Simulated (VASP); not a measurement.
# How U changes SrVO3, part 2 of 2

Aim: follow the moments and the gap of SrVO3 as U grows. The start is a cell from a database of measured crystal structures.

VASP 6.6.1, plane waves and PAW; the level of theory is named at each step.

Still holding for the runs below: The cell holds one magnetic atom, so no antiferromagnetic order fits into it. The k-mesh is coarse for a metal.

So far. Step 2 (Series over U, U 0, J 0): Energy at zero smearing: -41.33503 eV.

**3. Series over U, U 4, J 0**

This step: PBEsol, DFT+U (V d 4 eV), spin-polarised from a ferromagnetic start (one magnetic atom a cell); plane waves and PAW (Sr_sv, V_sv, O) (VASP 6.6.1).

INCAR reads:

```
SYSTEM = SrVO3
PREC = Accurate
ENCUT = 480
EDIFF = 1E-06
NELM = 150
ISMEAR = 0
SIGMA = 0.05
LREAL = .FALSE.
ALGO = Normal
GGA = PS
NBANDS = 29
ISPIN = 2
MAGMOM = 0 2 0 0 0
LDAU = .TRUE.
LDAUTYPE = 2
LDAUL = -1 2 -1
LDAUU = 0 4 0
LDAUJ = 0 0 0
LDAUPRINT = 1
LASPH = .TRUE.
LMAXMIX = 4
LORBIT = 11
LWAVE = .FALSE.
LCHARG = .FALSE.
AMIX = 0.2
BMIX = 1E-04
AMIX_MAG = 0.8
BMIX_MAG = 1E-04
NEDOS = 1200
```

POSCAR reads:

```
SrVO3
1.0
    3.8408994000      0.0000000000      0.0000000000
    0.0000000000      3.8408994000      0.0000000000
    0.0000000000      0.0000000000      3.8408994000
Sr V O
1 1 3
Direct
    0.5000000000      0.5000000000      0.5000000000
    0.0000000000      0.0000000000      0.0000000000
    0.5000000000      0.0000000000      0.0000000000
    0.0000000000      0.5000000000      0.0000000000
    0.0000000000      0.0000000000      0.5000000000
```

KPOINTS reads:

```
Automatic mesh
0
Gamma
5 5 5
0 0 0
```

Potentials, in the order of the species: Sr_sv, V_sv and O (PBE family, release 64).

On the command line:

```bash
> mpirun -np 1 vasp_std
```

Output:

```text
[banner, memory and clock lines left out]
running    1 mpi-ranks, on    1 nodes
 distrk:  each k-point on    1 cores,    1 groups
 distr:  one band on    1 cores,    1 groups

 POSCAR found type information on POSCAR SrV O
 POSCAR found :  3 types and       5 ions
 [... a notice as in an earlier step ...]

 LDA part: xc-table for (Slater+PW92), standard interpolation
 POSCAR, INCAR and KPOINTS ok, starting setup
 FFT: planning ... GRIDC
 FFT: planning ... GRID_SOFT
 FFT: planning ... GRID
 WAVECAR not read
 entering main loop
       N       E                     dE             d eps       ncg     rms          rms(c)
DAV:   1     0.373068430071E+03    0.37307E+03   -0.20682E+04  1160   0.137E+03
DAV:   2    -0.238024221514E+02   -0.39687E+03   -0.38440E+03  1343   0.405E+02
DAV:   3    -0.469037655119E+02   -0.23101E+02   -0.22910E+02  1442   0.101E+02
DAV:   4    -0.477120759272E+02   -0.80831E+00   -0.80602E+00  1881   0.135E+01
DAV:   5    -0.477198278619E+02   -0.77519E-02   -0.77510E-02  1449   0.115E+00    0.394E+01
DAV:   6    -0.382800537624E+02    0.94398E+01   -0.17672E+01  1448   0.369E+01    0.231E+01
DAV:   7    -0.377366597646E+02    0.54339E+00   -0.81734E+00  1440   0.199E+01    0.150E+01
DAV:   8    -0.380192496410E+02   -0.28259E+00   -0.50901E+00  1293   0.219E+01    0.155E+01
DAV:   9    -0.374578721659E+02    0.56138E+00   -0.14719E+00  1349   0.117E+01    0.160E+00
DAV:  10    -0.374685963519E+02   -0.10724E-01   -0.71423E-02  1367   0.161E+00    0.768E-01
DAV:  11    -0.374685192821E+02    0.77070E-04   -0.25119E-03  1537   0.307E-01    0.559E-01
DAV:  12    -0.374671611630E+02    0.13581E-02   -0.42838E-03  1810   0.521E-01    0.365E-01
DAV:  13    -0.374674224481E+02   -0.26129E-03   -0.82934E-04  1536   0.249E-01    0.160E-01
DAV:  14    -0.374673014737E+02    0.12097E-03   -0.90905E-04  1661   0.275E-01    0.864E-02
DAV:  15    -0.374672755817E+02    0.25892E-04   -0.11575E-04  1611   0.775E-02    0.261E-02
DAV:  16    -0.374672781744E+02   -0.25927E-05   -0.81082E-06  1402   0.173E-02    0.118E-02
DAV:  17    -0.374672780516E+02    0.12278E-06   -0.41724E-06  1147   0.143E-02
   1 F= -.37467278E+02 E0= -.37465586E+02  d E =-.338498E-02  mag=     1.0000
```

Elapsed: 43 s, on 1 MPI rank of AMD EPYC 7R43, shared host; peak memory 0.15 GiB.

From OUTCAR (step 3):

```text
The static configuration has the point symmetry O_h .

 Found     10 irreducible k-points:

   NELECT =      41.0000    total number of electrons

atom =   2  type =  2  l = 2

 onsite density matrix

spin component  1

  0.4573  0.0000 -0.0000  0.0000 -0.0000
  0.0000  0.4573  0.0000  0.0000 -0.0000
 -0.0000  0.0000  0.3148  0.0000 -0.0000
  0.0000  0.0000  0.0000  0.4573  0.0000
 -0.0000 -0.0000 -0.0000  0.0000  0.3148

spin component  2

  0.1052 -0.0000  0.0000 -0.0000  0.0000
 -0.0000  0.1052 -0.0000 -0.0000  0.0000
  0.0000 -0.0000  0.2858 -0.0000 -0.0000
 -0.0000 -0.0000 -0.0000  0.1052 -0.0000
  0.0000  0.0000 -0.0000 -0.0000  0.2858

 occupancies and eigenvectors

  o =  0.1052  v =  0.0000  0.0000  0.0000  0.0000  0.0000  0.0000 -0.9143  0.0000 -0.4051  0.0000      0.0000  0.0000  0.0000  0.0000  0.0000  0.0000  0.0000  0.0000  0.0000  0.0000
  o =  0.1052  v =  0.0000  0.0000  0.0000  0.0000  0.0000  0.0000 -0.4051 -0.0000  0.9143  0.0000      0.0000  0.0000  0.0000  0.0000  0.0000  0.0000  0.0000  0.0000  0.0000  0.0000
  o =  0.1052  v =  0.0000  0.0000  0.0000  0.0000  0.0000  1.0000  0.0000  0.0000  0.0000  0.0000      0.0000  0.0000  0.0000  0.0000  0.0000  0.0000  0.0000  0.0000  0.0000  0.0000
  o =  0.2858  v =  0.0000  0.0000  0.0000  0.0000  0.0000  0.0000  0.0000 -0.0026 -0.0000  1.0000      0.0000  0.0000  0.0000  0.0000  0.0000  0.0000  0.0000  0.0000  0.0000  0.0000
  o =  0.2858  v =  0.0000  0.0000  0.0000  0.0000  0.0000  0.0000  0.0000 -1.0000 -0.0000 -0.0026      0.0000  0.0000  0.0000  0.0000  0.0000  0.0000  0.0000  0.0000  0.0000  0.0000
  o =  0.3148  v =  0.0000  0.0000  0.0047 -0.0000  1.0000  0.0000  0.0000  0.0000  0.0000  0.0000      0.0000  0.0000  0.0000  0.0000  0.0000  0.0000  0.0000  0.0000  0.0000  0.0000
  o =  0.3148  v =  0.0000 -0.0000 -1.0000 -0.0000  0.0047  0.0000  0.0000  0.0000  0.0000  0.0000      0.0000  0.0000  0.0000  0.0000  0.0000  0.0000  0.0000  0.0000  0.0000  0.0000
  o =  0.4573  v =  0.0000  0.6553 -0.0000 -0.7554 -0.0000  0.0000  0.0000  0.0000  0.0000  0.0000      0.0000  0.0000  0.0000  0.0000  0.0000  0.0000  0.0000  0.0000  0.0000  0.0000
  o =  0.4573  v =  0.0000 -0.7554  0.0000 -0.6553  0.0000  0.0000  0.0000  0.0000  0.0000  0.0000      0.0000  0.0000  0.0000  0.0000  0.0000  0.0000  0.0000  0.0000  0.0000  0.0000
  o =  0.4573  v =  1.0000  0.0000  0.0000  0.0000  0.0000  0.0000  0.0000  0.0000  0.0000  0.0000      0.0000  0.0000  0.0000  0.0000  0.0000  0.0000  0.0000  0.0000  0.0000  0.0000

 E-fermi :   5.7469

 spin component 1
 k-point     1 :       0.0000    0.0000    0.0000
  band No.  band energies     occupation
    ...
     19       3.8750      1.00000
     20       3.8750      1.00000
     21       4.3338      1.00000
     22       4.3338      1.00000
     23       4.3338      1.00000
     24       7.3479      0.00000
     25       7.3480      0.00000
     26       9.6776      0.00000
     27       9.6776      0.00000
     28      10.7749      0.00000
    ...

 k-point     2 :       0.2000    0.0000    0.0000
  band No.  band energies     occupation
    ...
     19       3.5982      1.00000
     20       3.5982      1.00000
     21       4.3680      1.00000
     22       5.3761      1.00000
     23       5.3761      1.00000
     24       7.3562      0.00000
     25       8.3974      0.00000
     26      10.3499      0.00000
     27      10.3892      0.00000
     28      11.7109      0.00000
    ...

 k-point     3 :       0.4000    0.0000    0.0000
  band No.  band energies     occupation
    ...
     17       1.7973      1.00000
     18       2.2172      1.00000
     19       3.4299      1.00000
     20       3.4299      1.00000
     21       4.4246      1.00000
     22       6.3525      0.00000
     23       6.3525      0.00000
     24       7.3645      0.00000
     25       9.4897      0.00000
     26      11.5474      0.00000
    ...

 k-point     4 :       0.2000    0.2000    0.0000
  band No.  band energies     occupation
    ...
     19       3.0102      1.00000
     20       3.3977      1.00000
     21       5.3052      1.00000
     22       5.4256      1.00000
     23       5.5992      0.99999
     24       7.8571      0.00000
     25       9.0308      0.00000
     26      10.8646      0.00000
     27      11.0294      0.00000
     28      12.1511      0.00000
    ...

  Total        0.4789327      0.4789327      0.4789327      0.0000000      0.0000000     -0.0000000
  in kB       13.5421079     13.5421079     13.5421079      0.0000000      0.0000000     -0.0000000
  external PRESSURE =      13.5421079 kB  Pullay stress =       0.0000000 kB

  FREE ENERGIE OF THE ION-ELECTRON SYSTEM (eV)
  ---------------------------------------------------
  free  energy   TOTEN  =       -37.4672780516 eV

  energy  without entropy=      -37.4638930687  energy(sigma->0) =      -37.46558556

 total charge
# of ion       s       p       d       tot
------------------------------------------
    1        1.999   5.766   0.225   7.990
    2        2.297   6.369   2.852  11.519
    3        1.563   3.481   0.000   5.044
    4        1.563   3.481   0.000   5.044
    5        1.563   3.481   0.000   5.044
--------------------------------------------------
tot          8.985  22.577   3.077  34.639

 magnetization (x)
# of ion       s       p       d       tot
------------------------------------------
    1       -0.000  -0.002   0.002  -0.000
    2        0.008   0.011   1.111   1.130
    3       -0.002  -0.060   0.000  -0.062
    4       -0.002  -0.060   0.000  -0.062
    5       -0.002  -0.060   0.000  -0.062
--------------------------------------------------
tot          0.001  -0.170   1.113   0.944

[... 9 parts as in an earlier step ...]

[... 9 further parts left out ...]
```

This step gave:

```
electronic cycles                                 : 17
free energy (TOTEN)                               : -37.47 eV
energy at zero smearing                           : -37.47 eV
Fermi energy                                      : 5.747 eV
moment of the cell, from the last line of the log : 1 μB
```

Spin moment in the PAW sphere by atom:

```csv
atom,spin moment in the PAW sphere (μB)
Sr1,0.00
V2,1.13
O3,-0.06
O4,-0.06
O5,-0.06
```

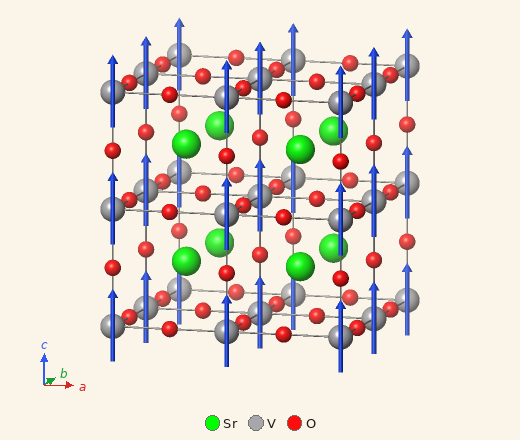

Spin moment in the PAW sphere as arrows, the longest 1.13 μB. Up and down stand for the sign. Arrows give size and sign along the axis of quantisation, drawn up and down the page. 2×2×2 cells are drawn. Some periodic images of atoms are drawn too.

Energy at zero smearing: -37.46559 eV.

**4. Series over U, U 4, J 0.9**

Edit INCAR of step 3 so:

```diff
@@ -14,6 +14,6 @@
 LDAU = .TRUE.
-LDAUTYPE = 2
+LDAUTYPE = 1
 LDAUL = -1 2 -1
 LDAUU = 0 4 0
-LDAUJ = 0 0 0
+LDAUJ = 0 0.9 0
 LDAUPRINT = 1
```

POSCAR is that of step 3.

KPOINTS is that of step 3.

On the command line:

```bash
> mpirun -np 1 vasp_std
```

Output:

```text
[... set-up lines as in an earlier step ...]
 entering main loop
       N       E                     dE             d eps       ncg     rms          rms(c)
DAV:   1     0.371976170048E+03    0.37198E+03   -0.20688E+04  1160   0.137E+03
DAV:   2    -0.245215796496E+02   -0.39650E+03   -0.38399E+03  1343   0.405E+02
DAV:   3    -0.476173848306E+02   -0.23096E+02   -0.22907E+02  1429   0.101E+02
DAV:   4    -0.484247862349E+02   -0.80740E+00   -0.80525E+00  1889   0.135E+01
[...]
DAV:  16    -0.383608288504E+02   -0.26904E-05   -0.10173E-05  1442   0.206E-02    0.263E-02
DAV:  17    -0.383608276294E+02    0.12210E-05   -0.24144E-06  1051   0.110E-02    0.673E-03
DAV:  18    -0.383608274139E+02    0.21545E-06   -0.85236E-07   794   0.834E-03
   1 F= -.38360827E+02 E0= -.38359135E+02  d E =-.338566E-02  mag=     1.0000
```

Wall time 45 s (1 MPI rank); peak memory 0.15 GiB.

From OUTCAR (step 4):

```text
  Total        0.1767754      0.1767754      0.1767754      0.0000000      0.0000000     -0.0000000
  in kB        4.9984304      4.9984304      4.9984304      0.0000000      0.0000000     -0.0000000
  external PRESSURE =       4.9984304 kB  Pullay stress =       0.0000000 kB

 POSITION                                       TOTAL-FORCE (eV/Angst)
 -----------------------------------------------------------------------------------
      1.92045      1.92045      1.92045         0.000000      0.000000      0.000000
      0.00000      0.00000      0.00000         0.000000      0.000000      0.000000
      1.92045      0.00000      0.00000         0.000000      0.000000      0.000000
      0.00000      1.92045      0.00000         0.000000      0.000000      0.000000
      0.00000      0.00000      1.92045         0.000000      0.000000      0.000000
 -----------------------------------------------------------------------------------
    total drift:                               -0.000000      0.000000     -0.000000

  FREE ENERGIE OF THE ION-ELECTRON SYSTEM (eV)
  ---------------------------------------------------
  free  energy   TOTEN  =       -38.3608274139 eV

  energy  without entropy=      -38.3574417584  energy(sigma->0) =      -38.35913459

 magnetization (x)
# of ion       s       p       d       tot
------------------------------------------
    1       -0.000  -0.002   0.002  -0.000
    2        0.008   0.011   1.066   1.085
    3       -0.002  -0.047   0.000  -0.048
    4       -0.002  -0.047   0.000  -0.048
    5       -0.002  -0.047   0.000  -0.048
--------------------------------------------------
tot          0.003  -0.132   1.068   0.939

[... 2 parts as in an earlier step ...]

[... 1 further part left out ...]
[key lines of the parts left out:]
E-fermi :   5.7290
```

Energy at zero smearing: -38.35913 eV.

The run ends at a pressure of 0.50 GPa.

**5. Series over U, U 5, J 0**

This step: PBEsol, DFT+U (V d 5 eV), spin-polarised from a ferromagnetic start (one magnetic atom a cell); plane waves and PAW (Sr_sv, V_sv, O) (VASP 6.6.1).

Edit INCAR of step 4 so:

```diff
@@ -14,6 +14,6 @@
 LDAU = .TRUE.
-LDAUTYPE = 1
+LDAUTYPE = 2
 LDAUL = -1 2 -1
-LDAUU = 0 4 0
-LDAUJ = 0 0.9 0
+LDAUU = 0 5 0
+LDAUJ = 0 0 0
 LDAUPRINT = 1
```

POSCAR is that of step 4.

KPOINTS is that of step 4.

On the command line:

```bash
> mpirun -np 1 vasp_std
```

Output:

```text
[... set-up lines as in an earlier step ...]
 entering main loop
       N       E                     dE             d eps       ncg     rms          rms(c)
DAV:   1     0.374265418660E+03    0.37427E+03   -0.20675E+04  1160   0.137E+03
DAV:   2    -0.238332784808E+02   -0.39810E+03   -0.38642E+03  1378   0.406E+02
DAV:   3    -0.461459689203E+02   -0.22313E+02   -0.22161E+02  1455   0.995E+01
DAV:   4    -0.469258989327E+02   -0.77993E+00   -0.77752E+00  1868   0.132E+01
[...]
DAV:  15    -0.365403738960E+02    0.18560E-04   -0.92656E-05  1633   0.605E-02    0.341E-02
DAV:  16    -0.365403772034E+02   -0.33074E-05   -0.72999E-06  1324   0.193E-02    0.146E-02
DAV:  17    -0.365403772830E+02   -0.79598E-07   -0.67096E-06  1229   0.168E-02
   1 F= -.36540377E+02 E0= -.36538671E+02  d E =-.341312E-02  mag=     1.0000
```

Elapsed: 44 s, on 1 MPI rank; peak memory 0.15 GiB.

From OUTCAR (step 5):

```text
  Total        0.8813191      0.8813191      0.8813191      0.0000000     -0.0000000      0.0000000
  in kB       24.9198232     24.9198232     24.9198232      0.0000000     -0.0000000      0.0000000
  external PRESSURE =      24.9198232 kB  Pullay stress =       0.0000000 kB

  FREE ENERGIE OF THE ION-ELECTRON SYSTEM (eV)
  ---------------------------------------------------
  free  energy   TOTEN  =       -36.5403772830 eV

  energy  without entropy=      -36.5369641610  energy(sigma->0) =      -36.53867072

 magnetization (x)
# of ion       s       p       d       tot
------------------------------------------
    1       -0.001  -0.003   0.002  -0.001
    2        0.009   0.012   1.158   1.179
    3       -0.003  -0.073   0.000  -0.075
    4       -0.003  -0.073   0.000  -0.075
    5       -0.003  -0.073   0.000  -0.075
--------------------------------------------------
tot          0.001  -0.209   1.160   0.952

[... 3 parts as in an earlier step ...]

[... 1 further part left out ...]
[key lines of the parts left out:]
E-fermi :   5.6747
```

Energy at zero smearing: -36.53867 eV.

The run ends at a pressure of 2.49 GPa.

**6. Series over U, U 8, J 0**

This step: PBEsol, DFT+U (V d 8 eV), spin-polarised from a ferromagnetic start (one magnetic atom a cell); plane waves and PAW (Sr_sv, V_sv, O) (VASP 6.6.1).

Edit INCAR of step 5 so:

```diff
@@ -16,3 +16,3 @@
 LDAUL = -1 2 -1
-LDAUU = 0 5 0
+LDAUU = 0 8 0
 LDAUJ = 0 0 0
```

POSCAR is that of step 5.

KPOINTS is that of step 5.

On the command line:

```bash
> mpirun -np 1 vasp_std
```

Output:

```text
[... set-up lines as in an earlier step ...]
 entering main loop
       N       E                     dE             d eps       ncg     rms          rms(c)
DAV:   1     0.377764352760E+03    0.37776E+03   -0.20655E+04  1160   0.137E+03
DAV:   2    -0.216811454078E+02   -0.39945E+03   -0.38868E+03  1399   0.406E+02
DAV:   3    -0.438016910589E+02   -0.22121E+02   -0.21965E+02  1452   0.993E+01
DAV:   4    -0.445875036249E+02   -0.78581E+00   -0.78293E+00  1866   0.133E+01
[...]
DAV:  16    -0.338366560771E+02    0.37596E-05   -0.10666E-04  1382   0.964E-02    0.247E-02
DAV:  17    -0.338366510385E+02    0.50386E-05   -0.22896E-05  1532   0.476E-02    0.767E-03
DAV:  18    -0.338366509466E+02    0.91910E-07   -0.14839E-06   912   0.814E-03
   1 F= -.33836651E+02 E0= -.33834906E+02  d E =-.348985E-02  mag=     1.0000
```

Elapsed: 49 s, on 1 MPI rank; peak memory 0.15 GiB.

From OUTCAR (step 6):

```text
  Total        2.2340202      2.2340202      2.2340202      0.0000000      0.0000000      0.0000000
  in kB       63.1682544     63.1682544     63.1682544      0.0000000      0.0000000      0.0000000
  external PRESSURE =      63.1682544 kB  Pullay stress =       0.0000000 kB

  FREE ENERGIE OF THE ION-ELECTRON SYSTEM (eV)
  ---------------------------------------------------
  free  energy   TOTEN  =       -33.8366509466 eV

  energy  without entropy=      -33.8331610987  energy(sigma->0) =      -33.83490602

 magnetization (x)
# of ion       s       p       d       tot
------------------------------------------
    1       -0.001  -0.004   0.000  -0.004
    2        0.011   0.014   1.301   1.326
    3       -0.004  -0.112   0.000  -0.115
    4       -0.004  -0.112   0.000  -0.115
    5       -0.004  -0.112   0.000  -0.115
--------------------------------------------------
tot         -0.000  -0.325   1.301   0.975

[... 3 parts as in an earlier step ...]

[... 1 further part left out ...]
[key lines of the parts left out:]
E-fermi :   5.4336
```

Energy at zero smearing: -33.83491 eV.

The run ends at a pressure of 6.32 GPa.

**7. Summary**

This step: DFT+U series, PBEsol; plane waves and PAW (VASP 6.6.1).

Derived from the runs above.

Energies at different U are not comparable. U series, by row:

```csv
U (eV),J (eV),LDAUTYPE,start,energy (eV/atom),mean moment (μB),gap on the mesh (eV),pressure (GPa)
0,0,-,fm,-8.267,0.702,0,-3.438
4,0,2,fm,-7.493,1.13,0,1.354
4,0.9,1,fm,-7.672,1.085,0,0.4998
5,0,2,fm,-7.308,1.179,0,2.492
8,0,2,fm,-6.767,1.326,0,6.317
```

**8. What came out**

```
U = 0 eV, J = 0 eV, fm start   : mean size of the moments 0.70 μB
U = 4 eV, J = 0 eV, fm start   : mean size of the moments 1.13 μB
U = 4 eV, J = 0.9 eV, fm start : mean size of the moments 1.08 μB
U = 5 eV, J = 0 eV, fm start   : mean size of the moments 1.18 μB
U = 8 eV, J = 0 eV, fm start   : mean size of the moments 1.33 μB
```

**Reading.** For the ferromagnetic start without J, from U = 0 to 8 eV the mean moment goes from 0.70 to 1.33 μB, the cell stays metallic, and the pressure goes from -3.4 to 6.3 GPa. The run without U also lacks LASPH, so its row differs in more than U. A jump between neighbouring rows can also mean that the runs ended in different spin or orbital states. U acts inside the PAW spheres, so the same number means something else in a code with other projectors.

[Lines on the potential files, build, host, timing and source positions are cut from VASP's logs without a mark.]

[Logs are printed without paths, hosts, clocks, repeated set-up lines and the standing remarks that a program may print on its own settings, such as how far it seeks lower states.]

[Hosts, paths, dates, database ids (printed as entryN), source tags and the programs' standing remarks are cut or masked in the printed files.]

[Runs that stopped without an error message from VASP are left out.]

[In band tables of VASP the shares of atoms and orbitals are scaled to a sum of 1 inside the atoms' spheres.]
